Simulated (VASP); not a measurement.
# FeGe2 with PBEsol + U: from relaxation to properties

What structure does FeGe2 take at this level, and what are its properties? The steps: magnetic order: ferromagnetic, magnetic order: antiferromagnetic within the cell, magnetic order: antiferromagnetic, q = (0, 0, 1/2), magnetic order: antiferromagnetic, q = (1/2, 1/2, 1/2), magnetic order: antiferromagnetic, q = (1/2, 0, 0), the orders side by side, full relaxation (PBEsol + U), second relaxation, density, ELF and potential (PBEsol + U), band structure (PBEsol + U), total and projected DOS (PBEsol + U), field gradients at the nuclei (PBEsol + U) and vibrations at Γ (PBEsol + U). The start is a computed cell from the Materials Project.

Main program and level: VASP 6.6.1; PBEsol, DFT+U (Fe d 5 eV), spin-polarised from a ferromagnetic start; plane waves and PAW (Fe, Ge_d), in the first sound run; inputs show where later runs differ.

**Measured values to reproduce.**

“Frustration-induced diffusive scattering anomaly and dimension change in rm FeGe2” (2021, arxiv:2108.06882) quotes from earlier work for FeGe2, tetragonal Al2Cu type (bulk crystal): moment of Fe (ordered moment per Fe atom, in the basal plane) 1.2 μB [literature value quoted in the introduction; measurement temperature not given, exact …].

## (1) The starting structure

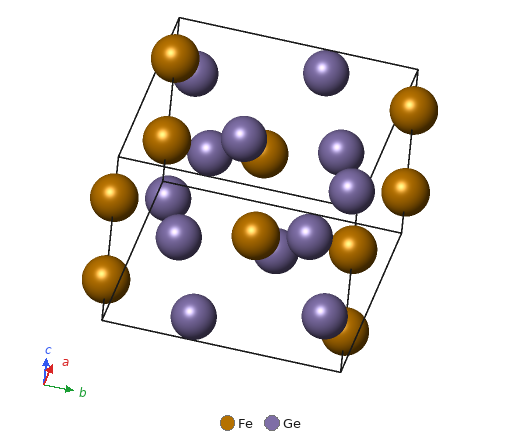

The cell as given, from a free direction (iron orange, germanium purple). This picture shows the conventional cell, with its axes. Some periodic images of atoms are drawn too.

Structure file:

```xyz
6
Lattice="-2.9596 2.9596 2.4514 2.9596 -2.9596 2.4514 2.9596 2.9596 -2.4514" Properties=species:S:1:pos:R:3 pbc="T T T"
Fe    0.0000    0.0000    3.6771
Fe    0.0000    0.0000    1.2257
Ge    3.8764    0.9168    0.0000
Ge    0.9168    2.0427    0.0000
Ge    2.0427    0.9168    2.4514
Ge   -0.9168    2.0427    2.4514
```

## (2) Magnetic order: ferromagnetic

The properties of a magnet depend on its order, so a few collinear patterns are compared first on the cell as listed, beginning with all moments parallel. PBEsol restores the gradient expansion of exchange and is tuned for the cells of solids. A Hubbard U penalises fractional filling of the localised shell, which semilocal functionals favour.

Contents of INCAR:

```
SYSTEM = FeGe2
PREC = Accurate
ENCUT = 410
EDIFF = 1E-06
NELM = 100
ISMEAR = 0
SIGMA = 0.05
LREAL = .FALSE.
ALGO = Normal
GGA = PS
NBANDS = 51
ISPIN = 2
MAGMOM = 3 3 0 0 0 0
LDAU = .TRUE.
LDAUTYPE = 2
LDAUL = 2 -1
LDAUU = 5 0
LDAUJ = 0 0
LDAUPRINT = 1
LASPH = .TRUE.
LMAXMIX = 4
LORBIT = 11
LWAVE = .FALSE.
LCHARG = .FALSE.
KPAR = 8
ISIF = 2
```

Contents of POSCAR:

```
FeGe2
1.0
   -2.9595565636      2.9595565636      2.4514030100
    2.9595565636     -2.9595565636      2.4514030100
    2.9595565636      2.9595565636     -2.4514030100
Fe Ge
2 4
Direct
    0.7500000000      0.7500000000      0.0000000000
    0.2500000000      0.2500000000      0.0000000000
    0.1548926100      0.6548926100      0.8097852200
    0.3451073900      0.1548926100      0.5000000000
    0.6548926100      0.8451073900      0.5000000000
    0.8451073900      0.3451073900      0.1902147800
```

Contents of KPOINTS:

```
Automatic mesh
0
Gamma
6 6 6
0 0 0
```

Potentials, in the order of the species: Fe and Ge_d (PBE family, release 64).

The run is started by

```sh
$ mpirun -np 8 vasp_std
```

Output:

```text
[banner, memory and clock lines left out]
running    8 mpi-ranks, on    1 nodes
 distrk:  each k-point on    1 cores,    8 groups
 distr:  one band on    1 cores,    1 groups

 POSCAR found type information on POSCAR FeGe
 POSCAR found :  2 types and       6 ions
|                                                                             |
|           W    W    AA    RRRRR   N    N  II  N    N   GGGG   !!!           |
|           W    W   A  A   R    R  NN   N  II  NN   N  G    G  !!!           |
|           W    W  A    A  R    R  N N  N  II  N N  N  G       !!!           |
|           W WW W  AAAAAA  RRRRR   N  N N  II  N  N N  G  GGG   !            |
|           WW  WW  A    A  R   R   N   NN  II  N   NN  G    G                |
|           W    W  A    A  R    R  N    N  II  N    N   GGGG   !!!           |
|                                                                             |
|     For optimal performance we recommend to set                             |
|       NCORE = 2 up to number-of-cores-per-socket                            |
|     NCORE specifies how many cores store one orbital (NPAR=cpu/NCORE).      |
|     This setting can greatly improve the performance of VASP for DFT.       |
|     The default, NCORE=1 might be grossly inefficient on modern             |
|     multi-core architectures or massively parallel machines. Do your        |
|     Unfortunately you need to use the default for GW and RPA                |
|     calculations (for HF NCORE is supported but not extensively tested      |
|     yet).                                                                   |
|                                                                             |

|                                                                             |
|               ----> ADVICE to this user running VASP <----                  |
|                                                                             |
|     You enforced a specific xc type in the INCAR file but a different       |
|     [... a line on the potential file left out ...]
|     I HOPE YOU KNOW WHAT YOU ARE DOING!                                     |
|                                                                             |

 LDA part: xc-table for (Slater+PW92), standard interpolation
 POSCAR, INCAR and KPOINTS ok, starting setup
 FFT: planning ... GRIDC
 FFT: planning ... GRID_SOFT
 FFT: planning ... GRID
 WAVECAR not read
 entering main loop
       N       E                     dE             d eps       ncg     rms          rms(c)
DAV:   1     0.648669607805E+03    0.64867E+03   -0.26364E+04  7595   0.345E+03
DAV:   2     0.952843913728E+02   -0.55339E+03   -0.52164E+03  6120   0.725E+02
DAV:   3    -0.243772096121E+02   -0.11966E+03   -0.11507E+03  6247   0.204E+02
DAV:   4    -0.318498514472E+02   -0.74726E+01   -0.73744E+01  7116   0.611E+01
DAV:   5    -0.319980399375E+02   -0.14819E+00   -0.14799E+00  6858   0.974E+00    0.205E+01
DAV:   6    -0.351610607422E+02   -0.31630E+01   -0.33705E+01  7092   0.585E+01    0.294E+01
DAV:   7    -0.296903930630E+02    0.54707E+01   -0.18571E+01  6865   0.450E+01    0.679E+00
DAV:   8    -0.298982756538E+02   -0.20788E+00   -0.12430E+00  7543   0.556E+00    0.475E+00
DAV:   9    -0.299075109507E+02   -0.92353E-02   -0.15834E-01  7505   0.365E+00    0.167E+00
DAV:  10    -0.299115232679E+02   -0.40123E-02   -0.60265E-02  7902   0.173E+00    0.723E-01
DAV:  11    -0.299497706959E+02   -0.38247E-01   -0.11868E-01  7618   0.113E+00    0.871E-01
DAV:  12    -0.299349559477E+02    0.14815E-01   -0.86440E-03  7235   0.530E-01    0.725E-01
DAV:  13    -0.299115097007E+02    0.23446E-01   -0.10001E-01  7676   0.127E+00    0.643E-01
DAV:  14    -0.299077585010E+02    0.37512E-02   -0.32358E-02  7771   0.623E-01    0.520E-01
DAV:  15    -0.299083380158E+02   -0.57951E-03   -0.14406E-03  6605   0.198E-01    0.492E-01
DAV:  16    -0.299095019552E+02   -0.11639E-02   -0.94533E-04  7436   0.244E-01    0.387E-01
DAV:  17    -0.299109930077E+02   -0.14911E-02   -0.11530E-02  7775   0.100E+00    0.215E-01
DAV:  18    -0.299113099953E+02   -0.31699E-03   -0.29714E-03  7851   0.300E-01    0.242E-01
DAV:  19    -0.299114684206E+02   -0.15843E-03   -0.13529E-03  7298   0.398E-01    0.636E-02
DAV:  20    -0.299114928540E+02   -0.24433E-04   -0.20242E-04  7178   0.708E-02    0.303E-02
DAV:  21    -0.299114996760E+02   -0.68220E-05   -0.29886E-05  6211   0.286E-02    0.187E-02
DAV:  22    -0.299115008583E+02   -0.11823E-05   -0.20945E-05  6160   0.380E-02    0.468E-03
DAV:  23    -0.299115004103E+02    0.44793E-06   -0.41239E-06  4620   0.143E-02
   1 F= -.29911500E+02 E0= -.29909521E+02  d E =-.395808E-02  mag=     5.0359
```

Elapsed: 33 s, on 8 MPI ranks of Intel Xeon 6975P-C (Granite Rapids), shared host; peak memory 2.5 GiB; 3.6 min of CPU time.

The logs omit lines about the potential files and the build; timing stands in the text.

Parts of OUTCAR (step 2):

```text
ion  position               nearest neighbor table
   1  0.750  0.750  0.000-   2 2.45   2 2.45   6 2.55   3 2.55   3 2.55   6 2.55   5 2.55   4 2.55
                             5 2.55   4 2.55
   2  0.250  0.250  0.000-   1 2.45   1 2.45   6 2.55   3 2.55   3 2.55   6 2.55   4 2.55   4 2.55
                             5 2.55   5 2.55
   3  0.155  0.655  0.810-   1 2.55   2 2.55   1 2.55   2 2.55   6 2.59
   4  0.345  0.155  0.500-   1 2.55   2 2.55   2 2.55   1 2.55   5 2.59
   5  0.655  0.845  0.500-   2 2.55   1 2.55   1 2.55   2 2.55   4 2.59
   6  0.845  0.345  0.190-   1 2.55   2 2.55   1 2.55   2 2.55   3 2.59

  LATTYP: Found a body centered tetragonal cell.
 ALAT       =     5.9191131272
 C/A-ratio  =     0.8283007800

 Subroutine GETGRP returns: Found 16 space group operations
 (whereof  8 operations were pure point group operations)

The static configuration has the point symmetry C_4h.
 The point group associated with its full space group is D_4h.

 Found     30 irreducible k-points:

   k-points           NKPTS =     30   k-points in BZ     NKDIM =     30   number of bands    NBANDS=     51

   dimension x,y,z NGX =    32 NGY =   32 NGZ =   32
   dimension x,y,z NGXF=    64 NGYF=   64 NGZF=   64

   ENCUT  =  410.0 eV  30.13 Ry    5.49 a.u.   8.01  8.01  8.01*2*pi/ulx,y,z

   NELECT =      72.0000    total number of electrons

 k-points in reciprocal lattice and weights: Automatic mesh
   0.00000000  0.00000000  0.00000000       0.005
   0.16666667 -0.00000000  0.00000000       0.037
   0.33333333 -0.00000000  0.00000000       0.037
   0.50000000 -0.00000000  0.00000000       0.019
   0.16666667  0.16666667  0.00000000       0.037
   0.33333333  0.16666667  0.00000000       0.074
   0.50000000  0.16666667  0.00000000       0.074
  -0.33333333  0.16666667 -0.00000000       0.074
  -0.16666667  0.16666667  0.00000000       0.019
[...]
-0.33333333 -0.33333333  0.33333333       0.009
   0.50000000  0.50000000  0.50000000       0.005

atom =   1  type =  1  l = 2

 onsite density matrix

spin component  1

  0.9275  0.0000  0.0000  0.0000 -0.0000
  0.0000  0.9367 -0.0000  0.0000 -0.0000
  0.0000 -0.0000  0.9314  0.0000  0.0000
  0.0000  0.0000  0.0000  0.9367 -0.0000
 -0.0000 -0.0000  0.0000 -0.0000  0.9136

spin component  2

  0.3609  0.0000 -0.0000 -0.0000 -0.0000
  0.0000  0.1852  0.0000 -0.0000  0.0000
 -0.0000  0.0000  0.6195 -0.0000 -0.0000
 -0.0000 -0.0000 -0.0000  0.1852  0.0000
 -0.0000  0.0000 -0.0000  0.0000  0.4236

 occupancies and eigenvectors

  o =  0.1852  v =  0.0000  0.0000  0.0000  0.0000  0.0000  0.0000  0.0233 -0.0000  0.9997  0.0000      0.0000  0.0000  0.0000  0.0000  0.0000  0.0000  0.0000  0.0000  0.0000  0.0000
  o =  0.1852  v =  0.0000  0.0000  0.0000  0.0000  0.0000 -0.0000  0.9997 -0.0000 -0.0233  0.0000      0.0000  0.0000  0.0000  0.0000  0.0000  0.0000  0.0000  0.0000  0.0000  0.0000
  o =  0.3609  v =  0.0000  0.0000  0.0000  0.0000  0.0000  1.0000  0.0000 -0.0000 -0.0000 -0.0000      0.0000  0.0000  0.0000  0.0000  0.0000  0.0000  0.0000  0.0000  0.0000  0.0000
  o =  0.4236  v =  0.0000  0.0000  0.0000  0.0000  0.0000 -0.0000  0.0000 -0.0000  0.0000 -1.0000      0.0000  0.0000  0.0000  0.0000  0.0000  0.0000  0.0000  0.0000  0.0000  0.0000
  o =  0.6195  v =  0.0000  0.0000  0.0000  0.0000  0.0000  0.0000  0.0000  1.0000  0.0000 -0.0000      0.0000  0.0000  0.0000  0.0000  0.0000  0.0000  0.0000  0.0000  0.0000  0.0000
  o =  0.9136  v =  0.0000  0.0000  0.0000 -0.0000  1.0000  0.0000  0.0000  0.0000  0.0000  0.0000      0.0000  0.0000  0.0000  0.0000  0.0000  0.0000  0.0000  0.0000  0.0000  0.0000
  o =  0.9275  v =  1.0000  0.0000  0.0000  0.0000  0.0000  0.0000  0.0000  0.0000  0.0000  0.0000      0.0000  0.0000  0.0000  0.0000  0.0000  0.0000  0.0000  0.0000  0.0000  0.0000
  o =  0.9314  v =  0.0000  0.0000  1.0000 -0.0000 -0.0000  0.0000  0.0000  0.0000  0.0000  0.0000      0.0000  0.0000  0.0000  0.0000  0.0000  0.0000  0.0000  0.0000  0.0000  0.0000
  o =  0.9367  v =  0.0000  0.9981 -0.0000 -0.0622 -0.0000  0.0000  0.0000  0.0000  0.0000  0.0000      0.0000  0.0000  0.0000  0.0000  0.0000  0.0000  0.0000  0.0000  0.0000  0.0000
  o =  0.9367  v =  0.0000  0.0622  0.0000  0.9981  0.0000  0.0000  0.0000  0.0000  0.0000  0.0000      0.0000  0.0000  0.0000  0.0000  0.0000  0.0000  0.0000  0.0000  0.0000  0.0000

atom =   2  type =  1  l = 2

 onsite density matrix

spin component  1

  0.9275  0.0000  0.0000 -0.0000  0.0000
  0.0000  0.9367 -0.0000  0.0000  0.0000
  0.0000 -0.0000  0.9314 -0.0000  0.0000
 -0.0000  0.0000 -0.0000  0.9367 -0.0000
  0.0000  0.0000  0.0000 -0.0000  0.9136

spin component  2

  0.3609 -0.0000 -0.0000 -0.0000 -0.0000
 -0.0000  0.1852  0.0000 -0.0000 -0.0000
 -0.0000  0.0000  0.6195 -0.0000  0.0000
 -0.0000 -0.0000 -0.0000  0.1852  0.0000
 -0.0000 -0.0000  0.0000  0.0000  0.4236

 occupancies and eigenvectors

  o =  0.1852  v =  0.0000  0.0000  0.0000  0.0000  0.0000  0.0000  0.0624  0.0000 -0.9981  0.0000      0.0000  0.0000  0.0000  0.0000  0.0000  0.0000  0.0000  0.0000  0.0000  0.0000
  o =  0.1852  v =  0.0000  0.0000  0.0000  0.0000  0.0000  0.0000 -0.9981  0.0000 -0.0624  0.0000      0.0000  0.0000  0.0000  0.0000  0.0000  0.0000  0.0000  0.0000  0.0000  0.0000
  o =  0.3609  v =  0.0000  0.0000  0.0000  0.0000  0.0000  1.0000  0.0000  0.0000  0.0000  0.0000      0.0000  0.0000  0.0000  0.0000  0.0000  0.0000  0.0000  0.0000  0.0000  0.0000
  o =  0.4236  v =  0.0000  0.0000  0.0000  0.0000  0.0000  0.0000  0.0000  0.0000  0.0000  1.0000      0.0000  0.0000  0.0000  0.0000  0.0000  0.0000  0.0000  0.0000  0.0000  0.0000
  o =  0.6195  v =  0.0000  0.0000  0.0000  0.0000  0.0000  0.0000 -0.0000 -1.0000 -0.0000  0.0000      0.0000  0.0000  0.0000  0.0000  0.0000  0.0000  0.0000  0.0000  0.0000  0.0000
  o =  0.9136  v =  0.0000  0.0000  0.0000  0.0000 -1.0000  0.0000  0.0000  0.0000  0.0000  0.0000      0.0000  0.0000  0.0000  0.0000  0.0000  0.0000  0.0000  0.0000  0.0000  0.0000
  o =  0.9275  v =  1.0000  0.0000  0.0000  0.0000  0.0000  0.0000  0.0000  0.0000  0.0000  0.0000      0.0000  0.0000  0.0000  0.0000  0.0000  0.0000  0.0000  0.0000  0.0000  0.0000
  o =  0.9314  v =  0.0000  0.0000  1.0000  0.0000  0.0000  0.0000  0.0000  0.0000  0.0000  0.0000      0.0000  0.0000  0.0000  0.0000  0.0000  0.0000  0.0000  0.0000  0.0000  0.0000
  o =  0.9367  v =  0.0000 -0.9552  0.0000  0.2960 -0.0000  0.0000  0.0000  0.0000  0.0000  0.0000      0.0000  0.0000  0.0000  0.0000  0.0000  0.0000  0.0000  0.0000  0.0000  0.0000
  o =  0.9367  v =  0.0000  0.2960 -0.0000  0.9552  0.0000  0.0000  0.0000  0.0000  0.0000  0.0000      0.0000  0.0000  0.0000  0.0000  0.0000  0.0000  0.0000  0.0000  0.0000  0.0000

 average (electrostatic) potential at core
       1 -41.4226       2 -41.4226       3 -70.9228       4 -70.9228       5 -70.9228
       6 -70.9228

 E-fermi :   7.8702

 spin component 1
 k-point     1 :       0.0000    0.0000    0.0000
  band No.  band energies     occupation
    ...
     38       5.9161      1.00000
     39       6.2602      1.00000
     40       6.6516      1.00000
     41       6.6516      1.00000
     42       7.0237      1.00000
     43      11.2992      0.00000
     44      12.4136      0.00000
     45      13.1644      0.00000
     46      13.1644      0.00000
     47      14.2823      0.00000
    ...

 k-point     2 :       0.1667   -0.0000    0.0000
  band No.  band energies     occupation
    ...
     36       4.7091      1.00000
     37       5.7394      1.00000
     38       6.0155      1.00000
     39       6.4657      1.00000
     40       7.6895      1.00000
     41       8.0112      0.00003
     42       8.8511      0.00000
     43      11.1048      0.00000
     44      12.5032      0.00000
     45      13.4004      0.00000
    ...

 k-point     3 :       0.3333   -0.0000    0.0000
  band No.  band energies     occupation
    ...
     35       4.2864      1.00000
     36       4.2924      1.00000
     37       6.4022      1.00000
     38       7.4853      1.00000
     39       7.5447      1.00000
     40       9.1316      0.00000
     41       9.2305      0.00000
     42      11.3311      0.00000
     43      11.5597      0.00000
     44      11.9998      0.00000
    ...

 k-point     4 :       0.5000   -0.0000    0.0000
  band No.  band energies     occupation
    ...
     34       3.8085      1.00000
     35       4.2361      1.00000
     36       4.2361      1.00000
     37       7.2105      1.00000
     38       7.2105      1.00000
     39       9.4370      0.00000
     40       9.4370      0.00000
     41      10.7698      0.00000
     42      10.7698      0.00000
     43      11.7118      0.00000
    ...

 k-point     5 :       0.1667    0.1667    0.0000
  band No.  band energies     occupation
    ...
     35       4.5077      1.00000
     36       4.9939      1.00000
     37       5.6193      1.00000
     38       5.8943      1.00000
     39       7.7509      0.99963
     40       9.2017      0.00000
     41       9.7635      0.00000
     42      11.1033      0.00000
     43      11.3748      0.00000
     44      12.0921      0.00000
    ...

 k-point     6 :       0.3333    0.1667    0.0000
  band No.  band energies     occupation
    ...
     34       3.6403      1.00000
     35       4.4579      1.00000
     36       5.2339      1.00000
     37       5.9007      1.00000
     38       7.4999      1.00000
     39       9.2223      0.00000
     40       9.5613      0.00000
     41      10.3380      0.00000
     42      10.7770      0.00000
     43      11.9564      0.00000
    ...

  Total        4.4876565      4.4876565      2.1009041      0.0000000     -0.0000000      0.0000000
  in kB       83.7147899     83.7147899     39.1912221      0.0000000     -0.0000000      0.0000000
  external PRESSURE =      68.8736006 kB  Pullay stress =       0.0000000 kB

  energy-cutoff  :      410.00
  volume of cell :       85.89
      direct lattice vectors                 reciprocal lattice vectors
    -2.959556564  2.959556564  2.451403010     0.000000000  0.168944228  0.203964831
     2.959556564 -2.959556564  2.451403010     0.168944228  0.000000000  0.203964831
     2.959556564  2.959556564 -2.451403010     0.168944228  0.168944228  0.000000000

 POSITION                                       TOTAL-FORCE (eV/Angst)
 -----------------------------------------------------------------------------------
      0.00000      0.00000      3.67710         0.000000     -0.000000      0.000000
      0.00000      0.00000      1.22570        -0.000000     -0.000000      0.000000
      3.87638      0.91683     -0.00000        -0.017522     -0.017522     -0.000000
      0.91683      2.04273      0.00000        -0.017522      0.017522      0.000000
      2.04273      0.91683      2.45140         0.017522     -0.017522      0.000000
     -0.91683      2.04273      2.45140         0.017522      0.017522      0.000000
 -----------------------------------------------------------------------------------
    total drift:                               -0.000000     -0.000000      0.000000

  FREE ENERGIE OF THE ION-ELECTRON SYSTEM (eV)
  ---------------------------------------------------
  free  energy   TOTEN  =       -29.9115004103 eV

  energy  without entropy=      -29.9075423309  energy(sigma->0) =      -29.90952137

 total charge
# of ion       s       p       d       tot
------------------------------------------
    1        0.430   0.544   6.389   7.363
    2        0.430   0.544   6.389   7.363
    3        1.189   1.122  10.059  12.370
    4        1.189   1.122  10.059  12.370
    5        1.189   1.122  10.059  12.370
    6        1.189   1.122  10.059  12.370
--------------------------------------------------
tot          5.616   5.578  53.011  64.205

 magnetization (x)
# of ion       s       p       d       tot
------------------------------------------
    1        0.011  -0.002   2.869   2.878
    2        0.011  -0.002   2.869   2.878
    3        0.012  -0.101  -0.007  -0.096
    4        0.012  -0.101  -0.007  -0.096
    5        0.012  -0.101  -0.007  -0.096
    6        0.012  -0.101  -0.007  -0.096
--------------------------------------------------
tot          0.070  -0.408   5.712   5.374

[... 6 further parts left out ...]
```

The k-mesh is coarse for a metal. A U on the itinerant d states of such a compound is hard to justify; it moves the bands at the Fermi level and favours large moments. The PAW data sets were made with PBE, which is usual practice but a small mismatch for other functionals. At this level the cell is under a pressure of 6.9 GPa, so at these settings it is away from equilibrium.

Numbers from this step:

```yaml
scf_cycles: 23
electrons: 72
bands: 51
irreducible_k_points: 30
symmetry_operations: 16
free_energy_toten: -29.91 eV
energy_at_zero_smearing: -29.91 eV
fermi_energy: 7.870 eV
pressure: 6.887 GPa
moment_of_the_cell_from_the_last_line_of_the_log: 5.036 μB
metallic: yes
```

Spin moment in the PAW sphere by atom:

```csv
atom,spin moment in the PAW sphere (μB)
Fe1,2.88
Fe2,2.88
Ge3,-0.10
Ge4,-0.10
Ge5,-0.10
Ge6,-0.10
```

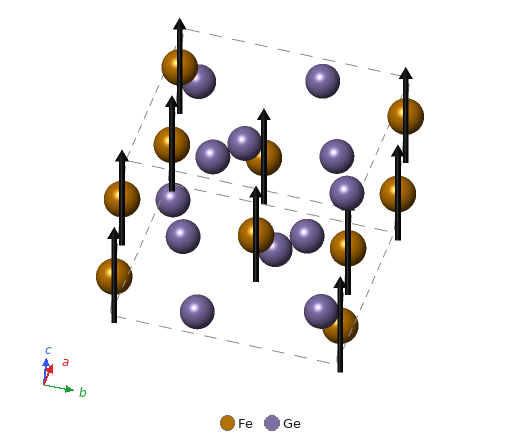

Spin moment in the PAW sphere as arrows, the longest 2.88 μB. Up and down stand for the sign. Arrows give size and sign along the axis of quantisation, drawn up and down the page. Some periodic images of atoms are drawn too.

The run ends ferromagnetic with a largest moment of 2.88 μB, and the mesh shows no gap.

[end of part 1 of 13]

[Lines on the potential files, build, host, timing and source positions are cut from VASP's logs without a mark.]

[Logs are printed without paths, hosts, clocks, repeated set-up lines and the standing remarks that a program may print on its own settings, such as how far it seeks lower states.]

[Hosts, paths, dates, database ids (printed as entryN), source tags and the programs' standing remarks are cut or masked in the printed files.]

[A measured line is paired with the nearest computed mode of its activity, which favours agreement.]

[In band tables of VASP the shares of atoms and orbitals are scaled to a sum of 1 inside the atoms' spheres.]
